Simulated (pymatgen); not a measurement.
# X-ray and neutron powder patterns of Li₅SbO₅

Li₅SbO₅ in the monoclinic space group C2/m; a = 9.724 Å, b = 3.984 Å, c = 5.792 Å and β = 109.0°. The two patterns below are simulations from the same structure, for X-rays of 1.2398 Å and neutrons of 1.494 Å (without magnetic scattering). The axis d doesn’t depend on the wavelength, so lines of the same planes stand at the same place.

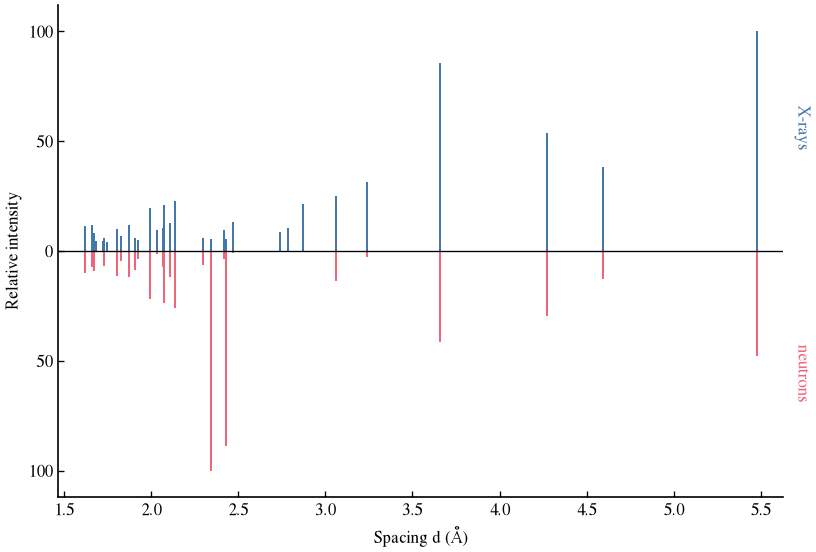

In the range that both cover, (001) (d = 5.475 Å) is the strongest line with X-rays and (112̄) (d = 2.342 Å) with neutrons. (112̄) goes from 5 % with X-rays to 100 % with neutrons. (001) goes from 100 % with X-rays to 48 % with neutrons. X-rays scatter from electrons, so Sb with 51 of them outweighs Li with 3, and the atoms' scattering falls off towards small d. Neutrons scatter from nuclei, without such a fall-off, and with scattering lengths that have nothing to do with the number of electrons: 5.6 fm for Sb, 5.8 fm for O and −1.9 fm for Li. The negative sign of Li means a phase opposite to that of the other nuclei. Both patterns are scaled to their strongest line in the range shown; lines under about 1 % are missing.

Wall times of the underlying runs (pymatgen, Li5SbO5), all on 1 thread of Arm Neoverse V1, shared host:

| run | wall time |
| --- | --- |
| X-ray powder pattern | 1.6 s |
| neutron powder pattern | 1.7 s |
